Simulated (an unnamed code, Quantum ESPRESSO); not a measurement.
# AlN (F-43m): what a setting does to the phonons, part 4 of 5

Wanted: convergence of the phonon frequencies of AlN (F-43m).

Quantum ESPRESSO 7.5; DFT LDA, scalar-relativistic, plane waves, PseudoDojo stringent norm-conserving pseudopotentials.

So far. Step 18 (Zone-centre response, cutoff 105 Ry): The highest optical mode without the LO-TO term lies at 669.5 cm⁻¹, +0.0 from the run before. Step 19 (The series together: ecutwfc): The optical modes lie up to 30.3 cm⁻¹ from the reference run of the series, and 0.04 cm⁻¹ in the run next to it. These are the frequencies of ph.x before the sum rule. The relaxed cell has a = 4.333 Å (conventional setting).

### 21. Zone-centre response, conv_thr 0.0001 Ry

A loose ground state leaves noise in the wavefunctions that the response inherits.

It starts from a fresh copy of the ground state of step 20.

Input file ph.in:

```
phonons
 &inputph
    prefix='x',
    outdir='./tmp',
    fildyn='s.dyn',
    tr2_ph=1.0d-18,
    epsil=.true.,
 /
0.000000000000 0.000000000000 0.000000000000
```

Launch:

```
$ OMP_NUM_THREADS=1 mpirun -n 2 ph.x -nk 2 -in ph.in > ph.out
```

What it wrote:

```text
[banners, grids, parts of the stress and lines that vanish by symmetry left out]
[banner, memory and clock lines left out]
Program PHONON v.7.5

[...]
Exchange-correlation= PW
                           (   1   4   0   0   0   0   0)
[...]
kinetic-energy cut-off    =      84.0000  Ry
     charge density cut-off    =     336.0000  Ry
     convergence threshold     =      1.0E-18
[...]
Exchange-correlation= PW
                           (   1   4   0   0   0   0   0)
[...]
q = (   0.0000000   0.0000000   0.0000000 )
     25 Sym.Ops. (with q -> -q+G )
     G cutoff =  285.3154  (  14211 G-vectors)     FFT grid: ( 36, 36, 36)
     number of k points=    29
[...]
Mode symmetry, T_d (-43m)  point group:
[...]
Dielectric constant
[...]
End of electric fields calculation
          Dielectric constant in cartesian axis
          (       4.532774168       0.000000000      -0.000000000 )
[...]
Ey  (        0.00000        2.52427        0.00000 )
      Ez  (        0.00000        0.00000        2.52427 )
           atom    2  N     Mean Z*:       -2.55372
      Ex  (       -2.55372        0.00000       -0.00000 )
      Ey  (        0.00000       -2.55372        0.00000 )
      Ez  (       -0.00000        0.00000       -2.55372 )
          Effective charges Sum: Mean:       -0.02946
[...]
Effective charges (d Force / dE) in cartesian axis with asr applied:
           atom    1  Al    Mean Z*:        2.53900
[...]
atom    2  N     Mean Z*:       -2.53900
[...]
q = (    0.000000000   0.000000000   0.000000000 )
[...]
freq (    1) =      -3.228966 [THz] =    -107.706698 [cm-1]
     freq (    2) =      -3.228966 [THz] =    -107.706698 [cm-1]
     freq (    3) =      -3.228966 [THz] =    -107.706698 [cm-1]
     freq (    4) =      19.605403 [THz] =     653.965857 [cm-1]
     freq (    5) =      19.605403 [THz] =     653.965857 [cm-1]
     freq (    6) =      19.605403 [THz] =     653.965857 [cm-1]
[...]
Mode symmetry, T_d (-43m)  point group:
     freq (   1-   3) =       -107.7  [cm-1]   --> T_2  G_15 P_4   I+R
     freq (   4-   6) =        654.0  [cm-1]   --> T_2  G_15 P_4   I+R
```

### 22. Self-consistent run for the response, conv_thr 1e-06 Ry

Input file scf.in:

```
 &control
    calculation='scf',
    prefix='x',
    outdir='./tmp',
    pseudo_dir='./pseudo',
    tprnfor=.true.,
    tstress=.true.,
 /
 &system
    ibrav=0,
    nat=2,
    ntyp=2,
    ecutwfc=84.0,
    occupations='fixed',
    nbnd=6,
 /
 &electrons
    conv_thr=1.0d-06,
    mixing_beta=0.7,
    electron_maxstep=100,
 /
ATOMIC_SPECIES
 Al     26.9815  Al.upf
 N      14.0070  N.upf
CELL_PARAMETERS angstrom
    -2.166501375    0.000000000    2.166501375
     0.000000000    2.166501375    2.166501375
    -2.166501375    2.166501375    0.000000000
ATOMIC_POSITIONS crystal
 Al     0.000000000   0.000000000   0.000000000
 N      0.750000000   0.750000000   0.750000000
K_POINTS automatic
 8 8 8 0 0 0
```

Launch:

```
$ OMP_NUM_THREADS=1 mpirun -n 2 pw.x -nk 2 -in scf.in > scf.out
```

What it wrote:

```text
[banners, grids, parts of the stress and lines that vanish by symmetry left out]
[banner, memory and clock lines left out]
Program PWSCF v.7.5

[...]
kinetic-energy cutoff     =      84.0000  Ry
     charge density cutoff     =     336.0000  Ry
     scf convergence threshold =      1.0E-06
[...]
Exchange-correlation= SLA  PW   NOGX NOGC
                           (   1   4   0   0   0   0   0)
[...]
24 Sym. Ops. (no inversion) found
[...]
number of k points=    29
[...]
End of self-consistent calculation
[...]
highest occupied, lowest unoccupied level (ev):     6.8970   10.1686
!    total energy              =     -25.68419861 Ry
[...]
convergence has been achieved in   9 iterations
[...]
atom    1 type  1   force =     0.00000000    0.00000000   -0.00000000
     atom    2 type  2   force =     0.00000000    0.00000000    0.00000000
     Total force =     0.000000     Total SCF correction =     0.000000
[...]
total   stress  (Ry/bohr**3)                   (kbar)     P=        0.14
[...]
XML data file, charge density, pseudopotentials, collected wavefunctions
```

### 23. Linear response at Γ, conv_thr 1e-06 Ry

It starts from a fresh copy of the ground state of step 22.

ph.in is that of step 21.

Launch:

```
$ OMP_NUM_THREADS=1 mpirun -n 2 ph.x -nk 2 -in ph.in > ph.out
```

What it wrote:

```text
[banners, grids, parts of the stress and lines that vanish by symmetry left out]
[banner, memory and clock lines left out]
Program PHONON v.7.5

[...]
Exchange-correlation= PW
                           (   1   4   0   0   0   0   0)
[...]
kinetic-energy cut-off    =      84.0000  Ry
     charge density cut-off    =     336.0000  Ry
     convergence threshold     =      1.0E-18
[...]
Exchange-correlation= PW
                           (   1   4   0   0   0   0   0)
[...]
q = (   0.0000000   0.0000000   0.0000000 )
     25 Sym.Ops. (with q -> -q+G )
     G cutoff =  285.3154  (  14211 G-vectors)     FFT grid: ( 36, 36, 36)
     number of k points=    29
[...]
Mode symmetry, T_d (-43m)  point group:
[...]
Dielectric constant
[...]
End of electric fields calculation
          Dielectric constant in cartesian axis
          (       4.498930894       0.000000000      -0.000000000 )
[...]
Ey  (        0.00000        2.52846       -0.00000 )
      Ez  (       -0.00000       -0.00000        2.52846 )
           atom    2  N     Mean Z*:       -2.53054
      Ex  (       -2.53054        0.00000       -0.00000 )
      Ey  (        0.00000       -2.53054        0.00000 )
      Ez  (       -0.00000        0.00000       -2.53054 )
          Effective charges Sum: Mean:       -0.00207
[...]
Effective charges (d Force / dE) in cartesian axis with asr applied:
           atom    1  Al    Mean Z*:        2.52950
[...]
atom    2  N     Mean Z*:       -2.52950
[...]
q = (    0.000000000   0.000000000   0.000000000 )
[...]
freq (    1) =      -0.334121 [THz] =     -11.145066 [cm-1]
     freq (    2) =      -0.334121 [THz] =     -11.145066 [cm-1]
     freq (    3) =      -0.334121 [THz] =     -11.145066 [cm-1]
     freq (    4) =      20.065428 [THz] =     669.310629 [cm-1]
     freq (    5) =      20.065428 [THz] =     669.310629 [cm-1]
     freq (    6) =      20.065428 [THz] =     669.310629 [cm-1]
[...]
Mode symmetry, T_d (-43m)  point group:
     freq (   1-   3) =        -11.1  [cm-1]   --> T_2  G_15 P_4   I+R
     freq (   4-   6) =        669.3  [cm-1]   --> T_2  G_15 P_4   I+R
```

### 24. Ground state, conv_thr 1e-08 Ry

Changes to scf.in since step 22:

```diff
@@ -17,3 +17,3 @@
  &electrons
-    conv_thr=1.0d-06,
+    conv_thr=1.0d-08,
     mixing_beta=0.7,
```

Launch:

```
$ OMP_NUM_THREADS=1 mpirun -n 2 pw.x -nk 2 -in scf.in > scf.out
```

What it wrote:

```text
[banners, grids, parts of the stress and lines that vanish by symmetry left out]
[banner, memory and clock lines left out]
Program PWSCF v.7.5

[...]
kinetic-energy cutoff     =      84.0000  Ry
     charge density cutoff     =     336.0000  Ry
     scf convergence threshold =      1.0E-08
[...]
Exchange-correlation= SLA  PW   NOGX NOGC
                           (   1   4   0   0   0   0   0)
[...]
24 Sym. Ops. (no inversion) found
[...]
number of k points=    29
[...]
End of self-consistent calculation
[...]
highest occupied, lowest unoccupied level (ev):     6.8983   10.1686
!    total energy              =     -25.68419865 Ry
[...]
convergence has been achieved in  11 iterations
[...]
atom    1 type  1   force =     0.00000000    0.00000000    0.00000000
     atom    2 type  2   force =     0.00000000   -0.00000000    0.00000000
     Total force =     0.000000     Total SCF correction =     0.000000
[...]
total   stress  (Ry/bohr**3)                   (kbar)     P=        0.03
[...]
XML data file, charge density, pseudopotentials, collected wavefunctions
```

### 25. Linear response at Γ, conv_thr 1e-08 Ry

It starts from a fresh copy of the ground state of step 24.

ph.in is that of step 23.

Launch:

```
$ OMP_NUM_THREADS=1 mpirun -n 2 ph.x -nk 2 -in ph.in > ph.out
```

What it wrote:

```text
[banners, grids, parts of the stress and lines that vanish by symmetry left out]
[banner, memory and clock lines left out]
Program PHONON v.7.5

[...]
Exchange-correlation= PW
                           (   1   4   0   0   0   0   0)
[...]
kinetic-energy cut-off    =      84.0000  Ry
     charge density cut-off    =     336.0000  Ry
     convergence threshold     =      1.0E-18
[...]
Exchange-correlation= PW
                           (   1   4   0   0   0   0   0)
[...]
q = (   0.0000000   0.0000000   0.0000000 )
     25 Sym.Ops. (with q -> -q+G )
     G cutoff =  285.3154  (  14211 G-vectors)     FFT grid: ( 36, 36, 36)
     number of k points=    29
[...]
Mode symmetry, T_d (-43m)  point group:
[...]
Dielectric constant
[...]
End of electric fields calculation
          Dielectric constant in cartesian axis
          (       4.500387166       0.000000000      -0.000000000 )
[...]
Ey  (       -0.00000        2.52833        0.00000 )
      Ez  (       -0.00000        0.00000        2.52833 )
           atom    2  N     Mean Z*:       -2.53169
      Ex  (       -2.53169        0.00000        0.00000 )
      Ey  (        0.00000       -2.53169        0.00000 )
      Ez  (        0.00000        0.00000       -2.53169 )
          Effective charges Sum: Mean:       -0.00336
[...]
Effective charges (d Force / dE) in cartesian axis with asr applied:
           atom    1  Al    Mean Z*:        2.53001
[...]
atom    2  N     Mean Z*:       -2.53001
[...]
q = (    0.000000000   0.000000000   0.000000000 )
[...]
freq (    1) =      -0.441825 [THz] =     -14.737687 [cm-1]
     freq (    2) =      -0.441825 [THz] =     -14.737687 [cm-1]
     freq (    3) =      -0.441825 [THz] =     -14.737687 [cm-1]
     freq (    4) =      20.061734 [THz] =     669.187410 [cm-1]
     freq (    5) =      20.061734 [THz] =     669.187410 [cm-1]
     freq (    6) =      20.061734 [THz] =     669.187410 [cm-1]
[...]
Mode symmetry, T_d (-43m)  point group:
     freq (   1-   3) =        -14.7  [cm-1]   --> T_2  G_15 P_4   I+R
     freq (   4-   6) =        669.2  [cm-1]   --> T_2  G_15 P_4   I+R
```

### 26. Ground state, conv_thr 1e-10 Ry

Changes to scf.in since step 24:

```diff
@@ -17,3 +17,3 @@
  &electrons
-    conv_thr=1.0d-08,
+    conv_thr=1.0d-10,
     mixing_beta=0.7,
```

Launch:

```
$ OMP_NUM_THREADS=1 mpirun -n 2 pw.x -nk 2 -in scf.in > scf.out
```

What it wrote:

```text
[banners, grids, parts of the stress and lines that vanish by symmetry left out]
[banner, memory and clock lines left out]
Program PWSCF v.7.5

[...]
kinetic-energy cutoff     =      84.0000  Ry
     charge density cutoff     =     336.0000  Ry
     scf convergence threshold =      1.0E-10
[...]
Exchange-correlation= SLA  PW   NOGX NOGC
                           (   1   4   0   0   0   0   0)
[...]
24 Sym. Ops. (no inversion) found
[...]
number of k points=    29
[...]
End of self-consistent calculation
[...]
highest occupied, lowest unoccupied level (ev):     6.8980   10.1686
!    total energy              =     -25.68419865 Ry
[...]
convergence has been achieved in  14 iterations
[...]
atom    1 type  1   force =    -0.00000000    0.00000000   -0.00000000
     atom    2 type  2   force =    -0.00000000   -0.00000000    0.00000000
     Total force =     0.000000     Total SCF correction =     0.000000
[...]
total   stress  (Ry/bohr**3)                   (kbar)     P=        0.13
[...]
XML data file, charge density, pseudopotentials, collected wavefunctions
```

### 27. Linear response at Γ, conv_thr 1e-10 Ry

It starts from a fresh copy of the ground state of step 26.

ph.in is that of step 25.

Launch:

```
$ OMP_NUM_THREADS=1 mpirun -n 2 ph.x -nk 2 -in ph.in > ph.out
```

What it wrote:

```text
[banners, grids, parts of the stress and lines that vanish by symmetry left out]
[banner, memory and clock lines left out]
Program PHONON v.7.5

[...]
Exchange-correlation= PW
                           (   1   4   0   0   0   0   0)
[...]
kinetic-energy cut-off    =      84.0000  Ry
     charge density cut-off    =     336.0000  Ry
     convergence threshold     =      1.0E-18
[...]
Exchange-correlation= PW
                           (   1   4   0   0   0   0   0)
[...]
q = (   0.0000000   0.0000000   0.0000000 )
     25 Sym.Ops. (with q -> -q+G )
     G cutoff =  285.3154  (  14211 G-vectors)     FFT grid: ( 36, 36, 36)
     number of k points=    29
[...]
Mode symmetry, T_d (-43m)  point group:
[...]
Dielectric constant
[...]
End of electric fields calculation
          Dielectric constant in cartesian axis
          (       4.499980029      -0.000000000      -0.000000000 )
[...]
Ey  (       -0.00000        2.52838        0.00000 )
      Ez  (       -0.00000        0.00000        2.52838 )
           atom    2  N     Mean Z*:       -2.53144
      Ex  (       -2.53144       -0.00000       -0.00000 )
      Ey  (       -0.00000       -2.53144        0.00000 )
      Ez  (       -0.00000        0.00000       -2.53144 )
          Effective charges Sum: Mean:       -0.00306
[...]
Effective charges (d Force / dE) in cartesian axis with asr applied:
           atom    1  Al    Mean Z*:        2.52991
[...]
atom    2  N     Mean Z*:       -2.52991
[...]
q = (    0.000000000   0.000000000   0.000000000 )
[...]
freq (    1) =       0.105947 [THz] =       3.534015 [cm-1]
     freq (    2) =       0.105947 [THz] =       3.534015 [cm-1]
     freq (    3) =       0.105947 [THz] =       3.534015 [cm-1]
     freq (    4) =      20.071634 [THz] =     669.517652 [cm-1]
     freq (    5) =      20.071634 [THz] =     669.517652 [cm-1]
     freq (    6) =      20.071634 [THz] =     669.517652 [cm-1]
[...]
Mode symmetry, T_d (-43m)  point group:
     freq (   1-   3) =          3.5  [cm-1]   --> T_2  G_15 P_4   I+R
     freq (   4-   6) =        669.5  [cm-1]   --> T_2  G_15 P_4   I+R
```

The highest optical mode without the LO-TO term lies at 669.5 cm⁻¹, +0.3 from the run before; 21 response iterations.

### 28. Self-consistent run for the response, conv_thr 1e-12 Ry

Changes to scf.in since step 26:

```diff
@@ -17,3 +17,3 @@
  &electrons
-    conv_thr=1.0d-10,
+    conv_thr=1.0d-12,
     mixing_beta=0.7,
```

Launch:

```
$ OMP_NUM_THREADS=1 mpirun -n 2 pw.x -nk 2 -in scf.in > scf.out
```

What it wrote:

```text
[banners, grids, parts of the stress and lines that vanish by symmetry left out]
[banner, memory and clock lines left out]
Program PWSCF v.7.5

[...]
kinetic-energy cutoff     =      84.0000  Ry
     charge density cutoff     =     336.0000  Ry
     scf convergence threshold =      1.0E-12
[...]
Exchange-correlation= SLA  PW   NOGX NOGC
                           (   1   4   0   0   0   0   0)
[...]
24 Sym. Ops. (no inversion) found
[...]
number of k points=    29
[...]
End of self-consistent calculation
[...]
highest occupied, lowest unoccupied level (ev):     6.8981   10.1686
!    total energy              =     -25.68419865 Ry
[...]
convergence has been achieved in  19 iterations
[...]
atom    1 type  1   force =     0.00000000   -0.00000000   -0.00000000
     atom    2 type  2   force =    -0.00000000    0.00000000   -0.00000000
     Total force =     0.000000     Total SCF correction =     0.000000
[...]
total   stress  (Ry/bohr**3)                   (kbar)     P=        0.12
[...]
XML data file, charge density, pseudopotentials, collected wavefunctions
```

### 29. Linear response at Γ, conv_thr 1e-12 Ry

It starts from a fresh copy of the ground state of step 28.

ph.in is that of step 27.

Launch:

```
$ OMP_NUM_THREADS=1 mpirun -n 2 ph.x -nk 2 -in ph.in > ph.out
```

What it wrote:

```text
[banners, grids, parts of the stress and lines that vanish by symmetry left out]
[banner, memory and clock lines left out]
Program PHONON v.7.5

[...]
Exchange-correlation= PW
                           (   1   4   0   0   0   0   0)
[...]
kinetic-energy cut-off    =      84.0000  Ry
     charge density cut-off    =     336.0000  Ry
     convergence threshold     =      1.0E-18
[...]
Exchange-correlation= PW
                           (   1   4   0   0   0   0   0)
[...]
q = (   0.0000000   0.0000000   0.0000000 )
     25 Sym.Ops. (with q -> -q+G )
     G cutoff =  285.3154  (  14211 G-vectors)     FFT grid: ( 36, 36, 36)
     number of k points=    29
[...]
Mode symmetry, T_d (-43m)  point group:
[...]
Dielectric constant
[...]
End of electric fields calculation
          Dielectric constant in cartesian axis
          (       4.500017197      -0.000000000      -0.000000000 )
[...]
Ey  (       -0.00000        2.52838       -0.00000 )
      Ez  (       -0.00000        0.00000        2.52838 )
           atom    2  N     Mean Z*:       -2.53146
      Ex  (       -2.53146       -0.00000        0.00000 )
      Ey  (       -0.00000       -2.53146       -0.00000 )
      Ez  (       -0.00000       -0.00000       -2.53146 )
          Effective charges Sum: Mean:       -0.00308
[...]
Effective charges (d Force / dE) in cartesian axis with asr applied:
           atom    1  Al    Mean Z*:        2.52992
[...]
atom    2  N     Mean Z*:       -2.52992
[...]
q = (    0.000000000   0.000000000   0.000000000 )
[...]
freq (    1) =       0.034473 [THz] =       1.149903 [cm-1]
     freq (    2) =       0.034473 [THz] =       1.149903 [cm-1]
     freq (    3) =       0.034473 [THz] =       1.149903 [cm-1]
     freq (    4) =      20.071159 [THz] =     669.501793 [cm-1]
     freq (    5) =      20.071159 [THz] =     669.501793 [cm-1]
     freq (    6) =      20.071159 [THz] =     669.501793 [cm-1]
[...]
Mode symmetry, T_d (-43m)  point group:
     freq (   1-   3) =          1.1  [cm-1]   --> T_2  G_15 P_4   I+R
     freq (   4-   6) =        669.5  [cm-1]   --> T_2  G_15 P_4   I+R
```

The highest optical mode without the LO-TO term lies at 669.5 cm⁻¹, -0.0 from the run before; 21 response iterations.

### 30. The series together: conv_thr

No sum rule. Series, by row:

```tsv
conv_thr (Ry)	mode 1 (cm⁻¹)	mode 2 (cm⁻¹)	mode 3 (cm⁻¹)	mode 4 (cm⁻¹)	mode 5 (cm⁻¹)	mode 6 (cm⁻¹)	mean ε∞	pressure (GPa)
1.00e-4	-107.7	-107.7	-107.7	654	654	654	4.533	-0.56
1.00e-6	-11.15	-11.15	-11.15	669.3	669.3	669.3	4.499	0.01
1.00e-8	-14.74	-14.74	-14.74	669.2	669.2	669.2	4.5	0
1.00e-10	3.53	3.53	3.53	669.5	669.5	669.5	4.5	0.01
1.00e-12	1.15	1.15	1.15	669.5	669.5	669.5	4.5	0.01
```

Shifts of the modes along the series. Table of frequency less that of the tightest run, optical mode 1 by log10 conv_thr:

```tsv
log10 conv_thr	frequency less that of the tightest run, optical mode 1 (cm⁻¹)
-12.00	0
-10.00	0.02
-8.00	-0.31
-6.00	-0.19
-4.00	-15.5
```

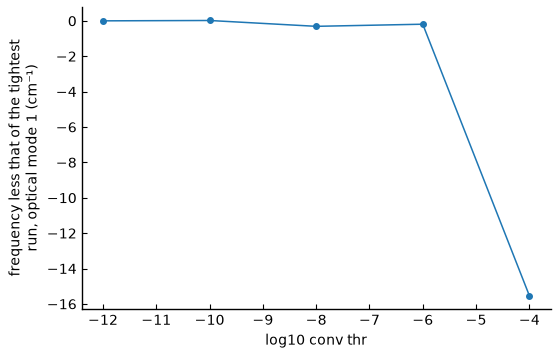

Frequency less that of the tightest run, optical mode 1 against log10 conv_thr.

The optical modes lie up to 15.5 cm⁻¹ from the reference run of the series, and 0.02 cm⁻¹ in the run next to it. These are the frequencies of ph.x before the sum rule.

(Continued in part 5 of 5.)

[Host names and launcher messages were left out of these logs when they were recorded.]

[Logs are printed without paths, hosts, clocks, repeated set-up lines and the standing remarks that a program may print on its own settings, such as how far it seeks lower states.]

[Hosts, paths, dates, database ids (printed as entryN), source tags and the programs' standing remarks are cut or masked in the printed files.]
